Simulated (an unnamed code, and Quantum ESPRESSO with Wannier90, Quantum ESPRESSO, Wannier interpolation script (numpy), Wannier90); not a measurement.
# CrO2 in the unnamed code and in Quantum ESPRESSO with Wannier90

Aim: run one cell of CrO2 through two programs and see how far the Hall conductivities agree.

Method: PBE, plane waves, spinors with spin–orbit coupling; Wannier interpolation on the unnamed code's states, and Quantum ESPRESSO with Wannier90.

**1. Starting point**

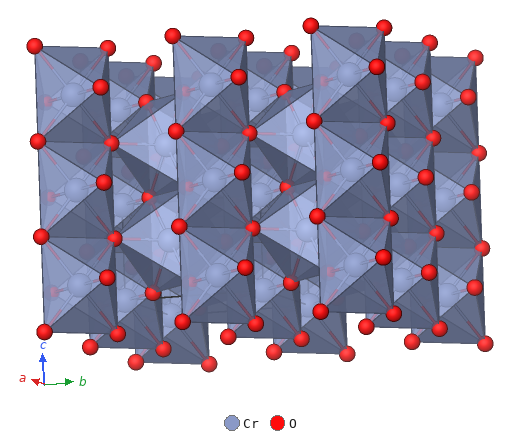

The cell as given, from a free direction (chromium light blue, oxygen red). 2×2×2 cells are drawn. Some periodic images of atoms are drawn too.

The cell is taken from the Crystallography Open Database. 

**2. The state with spin–orbit coupling, the unnamed code**

Without spin–orbit coupling the anomalous Hall conductivity of a collinear magnet vanishes, so the run uses two-component states. It also sets the energy scale for the windows of the Wannier step. With the coupling on, the direction of the moments lowers the symmetry and decides which components may be finite. A path through the zone is solved too, as a test for the model.

Starting order: parallel moments, majority spin along (0.00, 0.00, 1.00).

input.yaml

```yaml
crystal:
  lattice:
    - [4.421, 0.0, 0.0]
    - [0.0, 4.421, 0.0]
    - [0.0, 0.0, 2.917]
  atoms:
    - { symbol: Cr, position: [0.0, 0.0, 0.0], spin: 3.0, spin_axis: [0.0, 0.0, 1.0] }
    - { symbol: Cr, position: [0.5, 0.5, 0.5], spin: 3.0, spin_axis: [0.0, 0.0, 1.0] }
    - { symbol: O, position: [0.301, 0.301, 0.0] }
    - { symbol: O, position: [0.199, 0.801, 0.5] }
    - { symbol: O, position: [0.699, 0.699, 0.0] }
    - { symbol: O, position: [0.801, 0.199, 0.5] }
kpoints:
  mp_grid: { grid: [4, 4, 6] }
  band_path:
    path:
      - [0.0, 0.0, 0.0]
      - [0.0, 0.5, 0.0]
      - [0.5, 0.5, 0.0]
      - [0.0, 0.0, 0.0]
      - [0.0, 0.0, 0.5]
      - [0.0, 0.5, 0.5]
    npoints: 15
scf:
  occupations: { method: fermi_dirac, width: 0.05 }
  n_extra_bands: 22
  max_iter: 120
  lower_state_search: "off"
hamiltonian:
  xc: pbe
  pseudopotentials: { kind: nc_fr }
magnetization:
  noncollinear: true
  spin_orbit: true
basis:
  ecutwfc: 900.0
output:
  write_bands: true
  eigenvalues: true
checkpoint:
  write: ck
```

The run is started by

```bash
$ dft run input.yaml --threads 8 --pin off --max-ram 24576MiB --backend cpu --events-out ev --progress --plain --runs-dir out
```

Numbers of over 12 decimals in the logs are rounded to 6 here.

The log of the run:

```text
Warning: basis.ecutwfc = 900 eV is below the records' recommended 1278.935154 eV, and the density's cutoff is lower with it unless basis.ecutrho_ratio is high enough to keep the records' density cutoff: compare with a run at a higher cutoff
scf.n_extra_bands = 22 over 52 filled bands (N_el = 52.0): the run solves 74 bands
Engine: dft, aarch64-unknown-linux-gnu
Pseudopotentials: kind: nc_fr
[...]
k-point 0: bands = [... 48 lower, 9.6450, 9.6856, 9.7089, 9.9176, 10.2458, 11.9587, 12.0466, 12.0619, ... 18 higher]
  k-point 1: bands = [... 48 lower, 9.8384, 9.9720, 10.0069, 10.6861, 10.6873, 11.9094, 11.9411, 12.4475, ... 18 higher]
  k-point 2: bands = [... 48 lower, 9.9615, 10.2895, 10.3014, 11.3664, 11.3674, 11.5042, 12.1367, 12.7723, ... 18 higher]
  k-point 23: bands = [... 48 lower, 10.1473, 10.1473, 10.6801, 10.6801, 10.8699, 10.8699, 12.3673, 12.3673, ... 18 higher]
[key lines of the parts left out:]
SCF converged after 14 iterations
Magnetization: |M| = 3.9989 μB,  M = (-0.0000, -0.0000, +3.9989) μB
Free energy (F): -6645.540629 eV
Fermi energy:    10.866372 eV
```

It took 37 s on 8 threads of Arm Neoverse V2, shared host; peak memory 1.9 GiB.

This step gave:

```
Fermi energy  : 10.87 eV
magnetization : 3.999 μB
```

The run ends ferromagnetic, in the typed pattern.

The cutoff lies under the one recommended for these potentials, to save time; total energies need not be converged at it.

**3. The Wannier set**

The dense sums are done on a tight-binding model made from this coarse mesh. The frozen window covers the Fermi energy, where the model has to be best; the outer window reaches high to give the trial orbitals states to project on.

Trial orbitals: Cr 4s, Cr 3d, O 2s and O 2p (56 spinor functions). The windows are counted from the Fermi energy of the run before: outer to 18.7 eV above it, frozen to 2.0 eV.

input.yaml, the sections that differ from step 2:

```yaml
kpoints:
  mp_grid: { grid: [4, 4, 6] }
checkpoint:
  read: ck
  post_process_only: true
output:
  wannier:
    kmesh: [3, 3, 4]
    projections:
      - { species: Cr, l: s, shell: 4 }
      - { species: Cr, l: d, shell: 3 }
      - { species: O, l: s, shell: 2 }
      - { species: O, l: p, shell: 2 }
    seedname: w
    disentanglement:
      window: [-9.08, 29.6]
      frozen_window: [-9.08, 12.87]
      conv_tol: 1.0e-07
      mix: 1.0
    minimise: true
    stability_check: false
    conv_tol: 1.0e-05
    max_iter: 1500
    write_tb: true
    ahc: { kmesh: [12, 12, 16], sigma_tolerance_s_per_cm: 25.0 }
# crystal, scf, hamiltonian, magnetization, basis: as in step 2
```

The log of the run:

```text
[...]
Crystal: 6 atoms, lattice volume = 57.013 Å³
Basis set: ecut = 900 eV, 3459 PW (Γ)
Bands: 74, of which v1, the nominal top of the filled ones, is band 52 counted from 1 (51 counted from 0)
Symmetry: 8 space group operations + 8 with time reversal
[...]
k-points: 24 of 96
Projection manifold: j_resolved (fully-relativistic pseudo-atomic orbitals)
[...]
k-point 2: bands = [... 48 lower, 9.9615, 10.2895, 10.3014, 11.3664, 11.3674, 11.5042, 12.1367, 12.7723, ... 18 higher]
  k-point 23: bands = [... 48 lower, 10.1473, 10.1473, 10.6801, 10.6801, 10.8699, 10.8699, 12.3673, 12.3673, ... 18 higher]
Wannier search: line search 1 of at most 1500: gauge-dependent spread (as the search counts it) 8.5682228 Å², largest recent change 2.8e0 Å² against conv_tol 1.0e-5 Å², 0 stops escaped
[...]
[key lines of the parts left out:]
Magnetization: |M| = 3.9989 μB,  M = (-0.0000, +0.0000, +3.9989) μB
Free energy (F): -6645.540629 eV
Fermi energy:    10.866372 eV
```

Wall time 89 s (8 threads); peak memory 2.1 GiB; 11 min of CPU time.

Numbers from this step:

| Item | Value |
| --- | --- |
| gauge-invariant spread | 29.64 Å² |
| total spread | 34.03 Å² |
| line searches of the spread | 112 |
| subspace iterations | 28 |

The run warns that some states missed the solver's threshold; the test on the path below shows whether that reached the model.

**4. Sums over the zone**

The Berry curvature peaks sharply where spin–orbit coupling splits states near the Fermi energy, so the sum is repeated on finer meshes, and a temperature smooths the occupation step.

A script picks the subspace from the projections, lowers the spread by a short descent, and takes spin and orbital operators from the orthonormalised projections. Pairs of states closer than 0.02 eV are damped in the spin and orbital sums (the key broadening serves the optics alone). Meshes are rounded to multiples of the Wannier mesh, and the results are averaged over the point group, which imposes its zeros and equalities. The tops of the windows are set anew from the energies on the Wannier mesh. Vectors are given as (σ_yz, σ_zx, σ_xy). The axis is that of the majority spin, which the programs print as a positive magnetization (up less down electrons); the magnetic moment of electrons points against their spin, so papers that count along it give the other sign.

berry.in

```
seed = w
model = projections
fermi_energy = 10.86637
temperature = 300
threads = 8
electrons = 36
moments = -0.000 0.000 1.931  0.000 -0.000 1.931  -0.000 -0.000 0.292  0.000 -0.000 0.292  0.000 0.000 0.292  -0.000 0.000 0.292
meshes = 24 24 32  48 48 64  75 75 100
reduce_mesh = true
outer_window = -9.08 29.24
frozen_window = -9.08 12.87
subspace_iterations = 15
spread_steps = 150
start = atomic
broadening = 0.1
plane = -0.5 -0.0 -0.5  1 0 0  0 0 1
plane_points = 61
node_window = 0.2
node_mesh = 10
tight_binding_limit = true
bands_file = bands.tsv
path = 0 0 0  0 0.5 0  0.5 0.5 0  0 0 0  0 0 0.5  0 0.5 0.5
check_window = 1.5
```

The run is started by

```bash
$ python berry.py berry.in
```

The log of the run:

```text
Wannier interpolation of Berry-phase quantities

 bands 92, functions 56, k-points 36 (3 3 4), neighbours 6
 states in the outer window: 66 to 74; frozen: 40 to 44
 subspace: Omega_I = 30.1436 A^2 after 15 iterations; least singular value of the projections 2.40e-01; spread descent 123 steps; share on the trial orbitals 0.9905
 total spread 34.6416 A^2
   n      centre (A)                     spread (A^2)
   1    0.0000    0.0000    0.0000     2.0052
   2    0.0000    0.0000    0.0000     2.3289
   3    2.2105    2.2105    1.4585     2.0052
   4    2.2105    2.2105    1.4585     2.3289
   5    0.0000    0.0000    0.0000     0.5164
   6    0.0000    0.0000    0.0000     0.5646
[...]
sums are averaged over 16 operations of the point group (8 with time reversal)
 Fermi level of the model for 36 electrons at 300 K: 10.8477 eV (-19 meV from the typed one)

 bands on the path within 1.5 eV of the Fermi level: miss against the run's own, r.m.s. 3.5 meV, largest 18 meV (1302 levels)
 model ready after 26 s

 anomalous Hall conductivity at the Fermi level (S/cm)
   mesh            T = 0: yz          zx          xy    |  T: yz          zx          xy       seconds   points summed
   24   24   32          0.0         0.0        18.0  |         0.0         0.0        23.3      20.2     18432
   48   48   64          0.0         0.0        19.5  |         0.0         0.0        23.9      15.3     14580
   75   75  100          0.0         0.0        21.3  |         0.0         0.0        28.7      42.6     42588
 mesh 24 24 32: spin Hall z:xy x:yz y:zx     -10.6      -0.6      -3.3; orbital    -531.8    -448.3    -435.3; Nernst   0.000   0.000   0.127
 mesh 48 48 64: spin Hall z:xy x:yz y:zx     -10.9      -0.6      -3.3; orbital    -524.4    -448.5    -446.3; Nernst   0.000   0.000   0.231
 mesh 75 75 100: spin Hall z:xy x:yz y:zx     -10.9      -0.6      -3.3; orbital    -526.3    -447.8    -445.8; Nernst   0.000   0.000   0.129
 without the off-diagonal position elements, mesh 48 48 64, at T:         0.0         0.0        23.3
 largest part removed by the averaging on the shifted mesh 24 24 32 (noise of model and mesh): ahc 0, shc 0, ohc 3

 at the Fermi level, T = 300 K: states below 36.000, density of states 1.153 /eV a cell
 anomalous Nernst conductivity yz zx xy (A/(m K)):     0.000     0.000     0.129
 plasma energies xx yy zz (eV):    2.109    2.109    1.947
 spin moment of the model (muB):    0.000    0.000    3.950
 orbital moment about the atoms (muB):   0.0000   0.0000  -0.0660
 spin Hall conductivity ((hbar/e) S/cm); rows current, columns field
   x         0.0        0.0        0.0
             0.0        0.0       -0.6
             0.0        3.3        0.0
   y         0.0        0.0        0.6
             0.0        0.0        0.0
            -3.3        0.0        0.0
   z         0.0      -10.9        0.0
            10.9        0.0        0.0
             0.0        0.0        0.0
 orbital (atom-centred) Hall conductivity ((hbar/e) S/cm); rows current, columns field
   x         0.0        0.0        0.0
             0.0        0.0     -447.8
             0.0      445.8        0.0
   y         0.0        0.0      447.8
             0.0        0.0        0.0
          -445.8        0.0        0.0
   z         0.0     -526.3        0.0
           526.3        0.0        0.0
             0.0        0.0        0.0
[...]
curvature map on 61 x 61 points: largest |Omega| x y z (A^2)        3.4        0.0      178.4

 touching points of neighbouring bands within 0.2 eV: 12 found (5 s; the search isn't exhaustive)
    k (fractional)              lower band  E-EF (eV)  Chern number
  -0.3213  -0.3213  -0.3913       36       0.048 line or unresolved
   0.3203   0.3203  -0.3911       36       0.049 line or unresolved
  -0.0261   0.4999   0.1642       35      -0.101 line or unresolved
   0.5000  -0.0240   0.1267       35      -0.137 line or unresolved
  -0.4997  -0.4997   0.4092       36      -0.055 line or unresolved
   0.5000   0.4997   0.4998       37       0.016 line or unresolved
  -0.3213  -0.3213   0.3913       36       0.048 line or unresolved
  -0.4908  -0.5000  -0.5000       35      -0.175 line or unresolved
   0.4997   0.4997  -0.4092       36      -0.055 line or unresolved
   0.0239   0.0000   0.5000       35       0.044 line or unresolved
   0.3212  -0.3212  -0.3913       36       0.048 line or unresolved
  -0.3212   0.3212  -0.3913       36       0.048 line or unresolved

 done after 129 s
```

Elapsed: 2.2 min, on 8 threads; peak memory 0.6 GiB.

The model follows the run's bands within 1.5 eV of the Fermi energy to 3.5 meV r.m.s. and 18 meV at worst, inside the 50 and 400 meV that were set as limits.

On the meshes from coarse to fine the Hall conductivity along the spin axis at 300 K reads 23, 24 and 29 S/cm. The value is small, and the last step changes it by about 5.

On the meshes from coarse to fine the spin Hall component z:xy at 300 K reads -11, -11 and -11 (hbar/e) S/cm. The value is small.

T = 300 K, mesh [75, 75, 100]. Anomalous Hall conductivity, xy against shift of the Fermi energy, zero at the neutral filling:

| shift of the Fermi energy (eV) | anomalous Hall conductivity, xy (S/cm) |
| --- | --- |
| -1.4 | 9.40 |
| -1.2 | -15.9 |
| -1.0 | -30.6 |
| -0.8 | -247 |
| -0.6 | 430 |
| -0.4 | 398 |
| -0.2 | 265 |
| 0.0 | 28.7 |
| 0.2 | 12.4 |
| 0.4 | 18.2 |
| 0.6 | 4.40 |
| 0.8 | 1.9 |
| 1.0 | 2.3 |
| 1.2 | -0.500 |
| 1.4 | -45.3 |

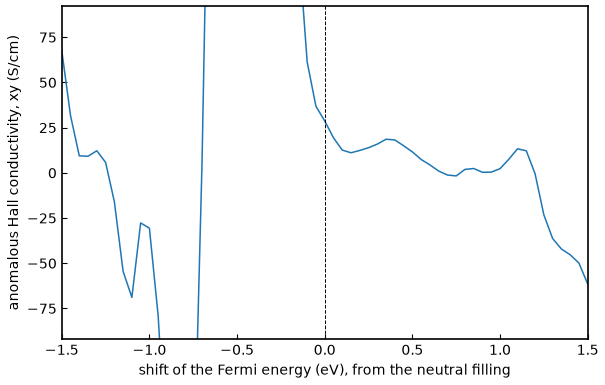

Anomalous Hall conductivity, xy against shift of the Fermi energy.

T = 300 K, mesh [75, 75, 100]. The spin Hall conductivity, z:xy by shift of the Fermi energy, zero at the neutral filling:

| shift of the Fermi energy (eV) | spin Hall conductivity, z:xy ((hbar/e) S/cm) |
| --- | --- |
| -1.50 | 12.2 |
| -1.25 | 0.7 |
| -1.00 | 2.6 |
| -0.75 | 66.4 |
| -0.50 | -286 |
| -0.25 | -162 |
| 0.00 | -10.9 |
| 0.25 | -6.5 |
| 0.50 | -4.1 |
| 0.75 | -2.7 |
| 1.00 | -0.5 |
| 1.25 | -8 |
| 1.50 | -12.4 |

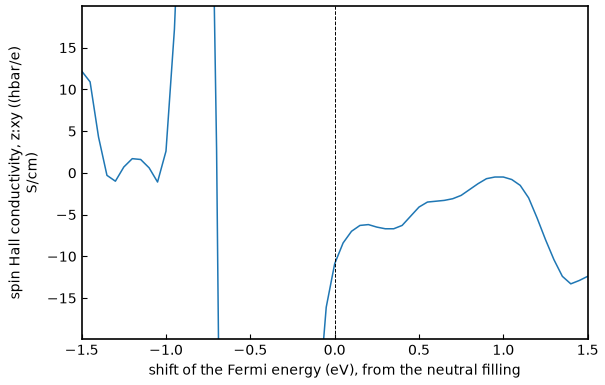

Spin Hall conductivity, z:xy, plotted against shift of the Fermi energy.

**5. Self-consistent run, Quantum ESPRESSO**

The second program starts from the same cell and the same pattern of moments (typed as fractions of the valence charge, somewhat larger).

Starting order: parallel moments, majority spin along (0.00, 0.00, 1.00).

scf.in

```
&control
  calculation = 'scf', prefix = 'w', outdir = './tmp', pseudo_dir = './pseudo'
/
&system
  ibrav = 0, nat = 6, ntyp = 2
  ecutwfc = 71
  occupations = 'smearing', smearing = 'fd', degauss = 0.003675
  nbnd = 75
  noncolin = .true., lspinorb = .true.
  starting_magnetization(1) = 0.321, angle1(1) = 0.0000, angle2(1) = 0.0000
/
&electrons
  conv_thr = 1e-09, mixing_beta = 0.4, mixing_mode = 'plain', electron_maxstep = 100
/
CELL_PARAMETERS angstrom
 4.42100000 0.00000000 0.00000000
 0.00000000 4.42100000 0.00000000
 0.00000000 0.00000000 2.91700000
ATOMIC_SPECIES
 Cr 1.0 Cr.upf
 O 1.0 O.upf
ATOMIC_POSITIONS crystal
 Cr 0.00000000 0.00000000 0.00000000
 Cr 0.50000000 0.50000000 0.50000000
 O 0.30100000 0.30100000 0.00000000
 O 0.19900000 0.80100000 0.50000000
 O 0.69900000 0.69900000 0.00000000
 O 0.80100000 0.19900000 0.50000000
K_POINTS automatic
 4 4 6 0 0 0
```

The run is started by

```bash
$ OMP_NUM_THREADS=1 mpirun -n 8 pw.x -nk 8 -in scf.in > scf.out
```

The log of the run:

```text
[excerpt: banner, timings and solver notes left out]
Program PWSCF v.7.5 starts
     bravais-lattice index     =            0
     lattice parameter (alat)  =       8.3545  a.u.
     unit-cell volume          =     384.7460 (a.u.)^3
     number of atoms/cell      =            6
     number of atomic types    =            2
     number of electrons       =        52.00
     number of Kohn-Sham states=           75
[...]
Called by *egterg:
     Called by h_psi:
     General routines
     Parallel routines
=------------------------------------------------------------------------------=
   JOB DONE.
=------------------------------------------------------------------------------=
=------------------------------------------------------------------------------=
   JOB DONE.
=------------------------------------------------------------------------------=
[key lines of the parts left out:]
total magnetization       =     0.00     0.00     4.00 Bohr mag/cell
!    total energy              =    -488.47193079 Ry
the Fermi energy is    10.8560 ev
convergence has been achieved in  14 iterations
```

Read from the output:

```
Fermi energy           : 10.86 eV
magnetization          : 0, 0, 4 μB
absolute magnetization : 4.76 μB
```

The run ends ferromagnetic, in the typed pattern.

**6. Non-self-consistent run**

This interface needs every point of a uniform mesh, without symmetry, and many empty states for the outer window.

nscf.in

```
&control
  calculation = 'nscf', prefix = 'w', outdir = './tmp', pseudo_dir = './pseudo', verbosity = 'low'
/
&system
  ibrav = 0, nat = 6, ntyp = 2
  ecutwfc = 71
  occupations = 'smearing', smearing = 'fd', degauss = 0.003675
  nbnd = 102
  noncolin = .true., lspinorb = .true.
  starting_magnetization(1) = 0.321, angle1(1) = 0.0000, angle2(1) = 0.0000
  nosym = .true., noinv = .true.
/
&electrons
  conv_thr = 1e-09, mixing_beta = 0.4, mixing_mode = 'plain', electron_maxstep = 100, diago_full_acc = .true.
/
CELL_PARAMETERS angstrom
 4.42100000 0.00000000 0.00000000
 0.00000000 4.42100000 0.00000000
 0.00000000 0.00000000 2.91700000
ATOMIC_SPECIES
 Cr 1.0 Cr.upf
 O 1.0 O.upf
ATOMIC_POSITIONS crystal
 Cr 0.00000000 0.00000000 0.00000000
 Cr 0.50000000 0.50000000 0.50000000
 O 0.30100000 0.30100000 0.00000000
 O 0.19900000 0.80100000 0.50000000
 O 0.69900000 0.69900000 0.00000000
 O 0.80100000 0.19900000 0.50000000
K_POINTS crystal
36
 0.0000000000 0.0000000000 0.0000000000 0.02777778
 0.0000000000 0.0000000000 0.2500000000 0.02777778
 0.0000000000 0.0000000000 0.5000000000 0.02777778
 ... (the rest of the uniform mesh)
```

The run is started by

```bash
$ OMP_NUM_THREADS=1 mpirun -n 8 pw.x -nk 8 -in nscf.in > nscf.out
```

The log of the run:

```text
[excerpt: banner, timings and solver notes left out]
[banner, memory and clock lines left out]
     bravais-lattice index     =            0
     lattice parameter (alat)  =       8.3545  a.u.
     unit-cell volume          =     384.7460 (a.u.)^3
     number of atoms/cell      =            6
     number of atomic types    =            2
     number of electrons       =        52.00
     number of Kohn-Sham states=          102
     kinetic-energy cutoff     =      71.0000  Ry
     charge density cutoff     =     284.0000  Ry
[...]
14.7543  15.1121  15.2353  15.8357  21.6448  21.7917  22.9081  22.9889
    23.9119  24.3491  25.0335  25.4096  25.4394  25.7329  25.8715  26.0488
    27.1071  27.6696  27.8014  28.0822  28.1789  28.4949  28.9194  29.0885
    30.0234  30.4637  30.9741  31.5396  31.7515  32.4775  34.6286  34.8214
    35.1321  35.3014  35.4454  35.8124  36.8262  37.2567
     the Fermi energy is    10.8122 ev
     (compare with:    10.8560 eV, computed in scf)
     XML data file, pseudopotentials, collected wavefunctions
```

Hardware: 8 MPI ranks.

**7. The interface to Wannier90**

Overlaps between neighbouring points give spreads and the position operator; the spin matrices serve the spin current.

pw2wan.in

```
&inputpp
  outdir = './tmp', prefix = 'w', seedname = 'w'
  write_mmn = .true., write_amn = .true., write_spn = .true., spn_formatted = .true.
/
```

The run is started by

```bash
$ OMP_NUM_THREADS=1 mpirun -n 8 pw2wannier90.x -in pw2wan.in > pw2wannier90.out
```

The log of the run:

```text
[excerpt: banner, timings and solver notes left out]
[banner, memory and clock lines left out]
     Reading nscf_save data
     ./tmp/w.save/
     IMPORTANT: XC functional enforced from input :
     Exchange-correlation= PBE
                           (   1   4   3   4   0   0   0)
     Any further DFT definition will be discarded
     Please, verify this is what you really want
     Check: negative core charge=   -0.000007
     Reading collected, re-writing distributed wavefunctions
      Spin CASE ( non-collinear )
  Wannier mode is: standalone
  -----------------
[...]
0.000000    0.000000    0.000000  0  1  1    1.000000
[... cut ...]
  *** Compute  A projections
  Number of local k points =       36
  AMN calculated
  ---------------
  *** Compute  M
  ---------------
  Number of local k points =       36
  MMN calculated
  ------------------
  *** Compute  Spin
  ------------------
  Number of local k points =       36
  SPIN calculated
  *** Orbital terms are not computed
  *** SHC terms are not computed
  ----------------
  *** Write bands
  ----------------
  *** Plot info is not printed
  *** Parity info is not printed
  ------------
  *** Stop pp
  ------------
     Internal routines:
     Internal routines:
```

(Continued in part 2 of 2.)

[Logs and program files are shortened in this print: banners, set-up blocks, solver, clock and traceback lines can be left out without a mark of their own.]

[Logs are printed without paths, hosts, clocks, repeated set-up lines and the standing remarks that a program may print on its own settings, such as how far it seeks lower states.]

[Hosts, paths, dates, database ids (printed as entryN), source tags and the programs' standing remarks are cut or masked in the printed files.]

[Where a cell is said to come from a database of computed structures, the database is the Materials Project.]

[Lattice constants of own cells that a recipe calls measured were typed without a cited source.]
